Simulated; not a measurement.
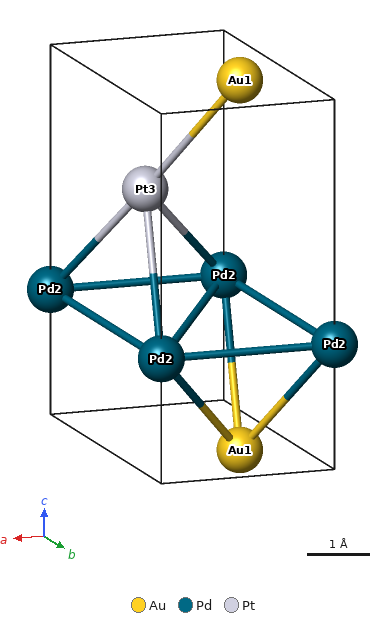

The structure as given in the input (ball-and-stick view of the cell of the calculation, seen at an oblique angle; atoms are numbered from 1 in the order of the input). An atom can appear more than once, as a periodic image. Near neighbours in the periodic cell (some may lie outside the picture): Au has 6 Au at 2.85 Å, 3 Pd at 2.86 Å and 3 Pt at 2.91 Å; Pd has 3 Au at 2.86 Å, 6 Pd at 2.85 Å and 3 Pt at 2.78 Å; Pt has 3 Au at 2.91 Å, 3 Pd at 2.78 Å and 6 Pt at 2.85 Å.

## Band-structure calculation of PdPtAu (part 1 of 2)

The run: band-structure calculation of PdPtAu (P3m1, 3 atoms in the cell). Method and program: DFT PBEsol, spin-orbit coupling, plane waves, PAW.

The structure derives from a Materials Project entry. It belongs to a series of runs on one base structure; here: spin-orbit coupling: bands, spin texture, Fermi surface. Figures and captions count atoms from 1; the log counts them from 0 in places.

## Input file
```yaml
crystal:
  lattice:
    - [2.8495176595, 0.0, 0.0]
    - [-1.4247588298, 2.4677546816, 0.0]
    - [0.0, 0.0, 6.9863801153]
  atoms:
    - { symbol: Au, position: [0.3333333333, 0.6666666667, 0.002954] }
    - { symbol: Pd, position: [0.0, 0.0, 0.337955] }
    - { symbol: Pt, position: [0.6666666667, 0.3333333333, 0.659091] }
basis:
  ecutwfc: 420
  ecutrho_ratio: 4
kpoints:
  mp_grid: { grid: [10, 10, 4] }
  band_path:
    path:
      - [[0.0, 0.0, 0.0], [0.5, 0.0, 0.0], [0.33333333, 0.33333333, 0.0], [0.0, 0.0, 0.0], [0.0, 0.0, 0.5], [0.5, 0.0, 0.5], [0.33333333, 0.33333333, 0.5], [0.0, 0.0, 0.5]]
      - [[0.5, 0.0, 0.5], [0.5, 0.0, 0.0]]
      - [[0.33333333, 0.33333333, 0.5], [0.33333333, 0.33333333, 0.0]]
    npoints: 10
hamiltonian:
  xc: pbesol
scf:
  occupations: { method: gaussian, width: 0.05 }
output:
  forces: true
  stress: true
  eigenvalues: true
  populations: true
  eigenstates:
    nscf_kmesh: { grid: [16, 16, 6] }
    de_dk: true
    e_range: [-2.5, 2.5]
  write_density: true
  write_potential: true
  elf: true
  volumetric_format: npy
magnetization:
  noncollinear: true
  spin_orbit: true
```

Hardware: 4 threads of Arm Neoverse V1, 112 GiB of memory available, shared host.

Run as:
```bash
dft run input.yaml --threads 4 --pin off --max-ram 9216MiB --backend cpu --events-out ev --progress --plain --runs-dir out
```

## Output
```
Engine: dft, aarch64-unknown-linux-gnu
Pseudopotentials: kind: paw_fr
Pseudopotential: Au, paw_fr, valence charge 19, recommended cutoff 420 eV (normal), Au.paw#standard-fr
Pseudopotential: Pd, paw_fr, valence charge 18, recommended cutoff 420 eV (normal), Pd.paw#standard-fr
Pseudopotential: Pt, paw_fr, valence charge 18, recommended cutoff 420 eV (normal), Pt.paw#standard-fr
Functional definition: PBEsol
  exchange = pbesol_x
  correlation = pbesol_c
non-collinear run that drives no moment, with spin-orbit: no starting moment large enough to seed its density (crystal.atoms[].spin), no starting occupations that ask for one, no magnetisation constraint and no magnetic field, so the semilocal B_xc is pinned to zero
Crystal: 3 atoms, lattice volume = 49.128 Å³
Basis set: ecut = 420 eV, 959 PW (Γ), exchange–correlation on 40×40×96 points (8 copies of the dense FFT grid, shifted against one another)
Bands: 66, of which v1, the nominal top of the filled ones, is band 55 counted from 1 (54 counted from 0)
Symmetry: 6 space group operations + 6 with time reversal
Magnetic group: BNS 156.50 (UNI 1280), of the structure as read, at distance tolerance 3.7e-5 Å
k-points: 50 of 400 (time reversal used)
Projection manifold: j_resolved (fully-relativistic pseudo-atomic orbitals)
Non-local potential: Au, projectors of the file, l = 0: 3, l = 1: 4, l = 2: 4, l = 3: 2
Non-local potential: Pd, projectors of the file, l = 0: 2, l = 1: 4, l = 2: 4, l = 3: 2
Non-local potential: Pt, projectors of the file, l = 0: 3, l = 1: 4, l = 2: 4, l = 3: 2
PAW form: soft (Blöchl's): semilocal exchange-correlation on the pseudo side does not see the compensation charge
PAW frozen core: Au, regenerated for the run's functional, and the local potential with it (the file was generated under x = pbe(κ = 0.804, μ = 0.2195149727645171), c = pbe(β = 0.06672455060314922))
PAW frozen core: Pd, regenerated for the run's functional, and the local potential with it (the file was generated under x = pbe(κ = 0.804, μ = 0.2195149727645171), c = pbe(β = 0.06672455060314922))
PAW frozen core: Pt, regenerated for the run's functional, and the local potential with it (the file was generated under x = pbe(κ = 0.804, μ = 0.2195149727645171), c = pbe(β = 0.06672455060314922))
PAW one-centre angular grid: Au, 590 points (default); XC on 64 Gauss nodes
PAW one-centre angular grid: Pd, 590 points (default); XC on 64 Gauss nodes
PAW one-centre angular grid: Pt, 590 points (default); XC on 64 Gauss nodes
Initial density: superposition of atomic densities (chi_scale 0.1, normalization cell, long waves kept (reshape's long-wave potential 0.29 eV rms))
Initial wavefunctions: pseudopotential atomic-orbital guess
Functional: x = pbesol(κ = 0.804, μ = 0.12345679012345678), c = pbesol(β = 0.046)
SCF iter   1: F=—  HF=-32375.532071 eV  |F-HF|=—  |Δ(HF+E_count)|=         —  Δρ=1.82e-1  dr2=5.53e1  dr2_m=0.00e0 (ungated)  ethr=3.10e-3  |M|=0.00e0 ∫|m|=0.00e0 μB  |m|>n=0.0e0 m-floor=0.0e0 τ_xc=0.0e0  β_m=0.30  ⟨swp⟩=7.3  Hψ=15043  notcnv=0  defer=27
preconditioner: auto → Kerker (q_TF=auto, 2.780 Å⁻¹)  [metal: Δε(μ)=0.015 eV  Ē_g=8.845 eV  σ=0.050 eV  W_gap=0.17  n_scr=24 (ndim 8)  ℏωp=29.5 eV  f_vac=0.000  D(μ)=2.73/eV (n_scr^D=36)]
spin=Noncollinear: Kerker preconditioning applied to the charge; magnetization (m_x, m_y, m_z) channels mix plain (no charge-response kernel on spin).
SCF iter   2: F=—  HF=-32371.601263 eV  |F-HF|=—  |Δ(HF+E_count)|=    3.93e0  Δρ=7.82e-2  dr2=8.61e0  dr2_m=0.00e0 (ungated)  ethr=3.10e-3  |M|=0.00e0 ∫|m|=0.00e0 μB  |m|>n=0.0e0 m-floor=0.0e0 τ_xc=0.0e0  β_m=0.37  ⟨swp⟩=2.5  Hψ=6631  notcnv=0  defer=238
SCF iter   3: F=—  HF=-32370.721383 eV  |F-HF|=—  |Δ(HF+E_count)|=   8.80e-1  Δρ=4.56e-2  dr2=2.91e0  dr2_m=0.00e0 (ungated)  ethr=3.10e-3  |M|=0.00e0 ∫|m|=0.00e0 μB  |m|>n=0.0e0 m-floor=0.0e0 τ_xc=0.0e0  β_m=0.43  ⟨swp⟩=2.1  Hψ=5129  notcnv=0  defer=242
SCF iter   4: F=—  HF=-32370.458198 eV  |F-HF|=—  |Δ(HF+E_count)|=   2.63e-1  Δρ=2.46e-2  dr2=1.21e0  dr2_m=0.00e0 (ungated)  ethr=3.10e-3  |M|=0.00e0 ∫|m|=0.00e0 μB  |m|>n=0.0e0 m-floor=0.0e0 τ_xc=0.0e0  β_m=0.46  ⟨swp⟩=2.0  Hψ=3470  notcnv=0  defer=242
SCF iter   5: F=—  HF=-32370.327324 eV  |F-HF|=—  |Δ(HF+E_count)|=   1.31e-1  Δρ=1.14e-2  dr2=2.80e-1  dr2_m=0.00e0 (ungated)  ethr=2.19e-3  |M|=0.00e0 ∫|m|=0.00e0 μB  |m|>n=0.0e0 m-floor=0.0e0 τ_xc=0.0e0  β_m=0.67  ⟨swp⟩=2.1  Hψ=3913  notcnv=0  defer=248
SCF iter   6: F=—  HF=-32370.291261 eV  |F-HF|=—  |Δ(HF+E_count)|=   3.61e-2  Δρ=4.81e-3  dr2=2.86e-2  dr2_m=0.00e0 (ungated)  ethr=5.09e-4  |M|=0.00e0 ∫|m|=0.00e0 μB  |m|>n=0.0e0 m-floor=0.0e0 τ_xc=0.0e0  β_m=0.80  ⟨swp⟩=2.6  Hψ=4397  notcnv=0  defer=248
SCF iter   7: F=—  HF=-32370.289285 eV  |F-HF|=—  |Δ(HF+E_count)|=   1.98e-3  Δρ=2.06e-3  dr2=4.42e-3  dr2_m=0.00e0 (ungated)  ethr=5.20e-5  |M|=0.00e0 ∫|m|=0.00e0 μB  |m|>n=0.0e0 m-floor=0.0e0 τ_xc=0.0e0  β_m=0.82  ⟨swp⟩=1.8  Hψ=4233  notcnv=0  defer=248
SCF iter   8: F=—  HF=-32370.288824 eV  |F-HF|=—  |Δ(HF+E_count)|=   4.61e-4  Δρ=6.39e-4  dr2=6.40e-4  dr2_m=0.00e0 (ungated)  ethr=8.03e-6  |M|=0.00e0 ∫|m|=0.00e0 μB  |m|>n=0.0e0 m-floor=0.0e0 τ_xc=0.0e0  β_m=0.91  ⟨swp⟩=1.4  Hψ=3502  notcnv=0  defer=248
SCF iter   9: F=—  HF=-32370.288766 eV  |F-HF|=—  |Δ(HF+E_count)|=   5.88e-5  Δρ=1.81e-4  dr2=3.86e-5  dr2_m=0.00e0 (ungated)  ethr=1.16e-6  |M|=0.00e0 ∫|m|=0.00e0 μB  |m|>n=0.0e0 m-floor=0.0e0 τ_xc=0.0e0  β_m=0.93  ⟨swp⟩=1.1  Hψ=3065  notcnv=0  defer=248
SCF iter  10: F=—  HF=-32370.288764 eV  |F-HF|=—  |Δ(HF+E_count)|=   1.62e-6  Δρ=3.38e-5  dr2=5.26e-7  dr2_m=0.00e0 (ungated)  ethr=7.02e-8  |M|=0.00e0 ∫|m|=0.00e0 μB  |m|>n=0.0e0 m-floor=0.0e0 τ_xc=0.0e0  β_m=0.96  ⟨swp⟩=1.8  Hψ=3507  notcnv=0  defer=248
SCF iter  11: F=—  HF=-32370.288766 eV  |F-HF|=—  |Δ(HF+E_count)|=   2.18e-6  Δρ=1.51e-5  dr2=2.54e-7  dr2_m=0.00e0 (ungated)  ethr=9.56e-10  |M|=0.00e0 ∫|m|=0.00e0 μB  |m|>n=0.0e0 m-floor=0.0e0 τ_xc=0.0e0  β_m=0.98  ⟨swp⟩=2.1  Hψ=4703  notcnv=0  defer=248
SCF iter  12: F=—  HF=-32370.288766 eV  |F-HF|=—  |Δ(HF+E_count)|=   1.68e-8  Δρ=2.71e-6  dr2=3.75e-9  dr2_m=0.00e0 (ungated)  ethr=4.62e-10  |M|=0.00e0 ∫|m|=0.00e0 μB  |m|>n=0.0e0 m-floor=0.0e0 τ_xc=0.0e0  β_m=0.99  ⟨swp⟩=1.0  Hψ=3052  notcnv=0  defer=248
SCF iter  13: F=—  HF=-32370.288766 eV  |F-HF|=—  |Δ(HF+E_count)|=  7.86e-10  Δρ=2.42e-6  dr2=7.82e-9  dr2_m=0.00e0 (ungated)  ethr=6.81e-12  |M|=0.00e0 ∫|m|=0.00e0 μB  |m|>n=0.0e0 m-floor=0.0e0 τ_xc=0.0e0  β_m=0.99  ⟨swp⟩=2.0  Hψ=5516  notcnv=0  defer=248
SCF iter  14: F=—  HF=-32370.288766 eV  |F-HF|=—  |Δ(HF+E_count)|=  3.86e-10  Δρ=4.02e-7  dr2=2.17e-10  dr2_m=0.00e0 (ungated)  ethr=6.81e-12  |M|=0.00e0 ∫|m|=0.00e0 μB  |m|>n=0.0e0 m-floor=0.0e0 τ_xc=0.0e0  β_m=0.96  ⟨swp⟩=1.0  Hψ=3052  notcnv=0  defer=248
SCF iter  15: F=—  HF=-32370.288766 eV  |F-HF|=—  |Δ(HF+E_count)|=  2.18e-11  Δρ=2.26e-7  dr2=6.93e-11  dr2_m=0.00e0 (ungated)  ethr=1.00e-12  |M|=0.00e0 ∫|m|=0.00e0 μB  |m|>n=0.0e0 m-floor=0.0e0 τ_xc=0.0e0  β_m=0.83  ⟨swp⟩=1.0  Hψ=3052  notcnv=0  defer=248
SCF iter  16: F=-32370.288766 eV  HF=-32370.288766 eV  |F-HF|=7.28e-12  |Δ(HF+E_count)|=  1.46e-11  Δρ=3.18e-8  dr2=1.22e-12  dr2_m=0.00e0 (ungated)  ethr=1.00e-12  |M|=0.00e0 ∫|m|=0.00e0 μB  |m|>n=0.0e0 m-floor=0.0e0 τ_xc=0.0e0  ⟨swp⟩=11.1  Hψ=15719  notcnv=0
SCF 1 converged in 16 iterations: F = -32370.288766 eV  dr2 = 1.22e-12
  greatest PAW one-centre occupation: 1.001 electrons in one spin orbital (limit 2), on the Au atom at site 0 (counted from 0), in its partial waves of l = 0
```

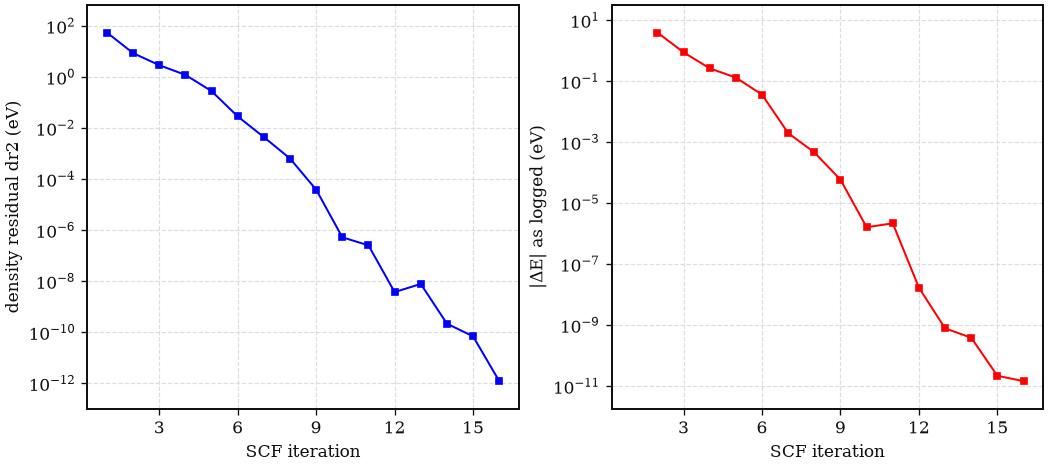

Convergence of the self-consistent field: density residual dr2 and size of the energy change against the SCF iteration. The residual comes down, with one marked jump up, by a factor of about 2, at step 13.

```
NSCF: frozen V_eff on 93 k-points
NSCF: frozen V_eff on 162 k-points
SCF converged after 16 iterations
Magnetization: |M| = 0.0000 μB,  M = (+0.0000, +0.0000, +0.0000) μB
Absolute magnetization: 0.0000 μB (∫|m|)
  site 0: m = (+0.0000, +0.0000, +0.0000) μB, |m| = 0.0000 μB  (R = 1.18 Å)
  site 1: m = (+0.0000, +0.0000, +0.0000) μB, |m| = 0.0000 μB  (R = 1.15 Å)
  site 2: m = (+0.0000, +0.0000, +0.0000) μB, |m| = 0.0000 μB  (R = 1.15 Å)
Free energy (F): -32370.288766 eV
Harris-Foulkes:  -32370.288766 eV  (|F-HF|=7.28e-12)
Internal energy: -32370.282489 eV  (E = F + TS)
E sigma→0 (E₀):  -32370.285628 eV
Entropy (-TS):   -0.006277 eV (-2.092 meV/atom)
Fermi energy:    19.661010 eV
--- Per-component energies (eV) ---
  E_band       = -555.034641
  E_kinetic    = 1750.795316
  E_local      = -5109.384646  (includes V_loc(G=0)·N_el)
  E_nonlocal   = 474.052758
  E_hartree    = 2043.941935
  E_xc         = -653.035100
  E_vxc        = -786.155569  (∫ρ·V_xc dr)
  E_paw        = -22620.838685  (= ΣΔE_a)
  E_vpaw       = -972.228075  (= ΣTr[D̂ρ^β])
  E_aug_tail   = 0.001731  (compensation charges beyond the density's cutoff)
  E_ewald      = -8256.727426
  E_core_change = 0.911627  (= ΣΔE_core)
  E_smearing   = -0.006277  (= −TS)
  E_closure    = 0.000000  (closes the sum)
  Σ components = -32370.288766   (vs F -32370.288766, Δ=0.00e0)
--- Forces (eV/Å), atoms counted from 1 ---
  atom   1  Au     0.00000000     0.00000000    -0.04633027
  atom   2  Pd     0.00000000     0.00000000    -0.07018188
  atom   3  Pt    -0.00000000    -0.00000000     0.11651129
  max |Σ_I F_I| component: 8.56e-7 eV/Å
--- Stress (GPa, compression-positive) ---
      -11.528825      -0.000000       0.000000
       -0.000000     -11.528825      -0.000000
        0.000000      -0.000000      -9.843541
  P = ⅓ Tr σ = -10.9671 GPa (-109.671 kbar)
```

Cost: the PBEsol single point with spin-orbit coupling behind this (3 atoms in its input) took 81 s on 4 threads of Arm Neoverse V1. The machine was shared, and the program was a development build.
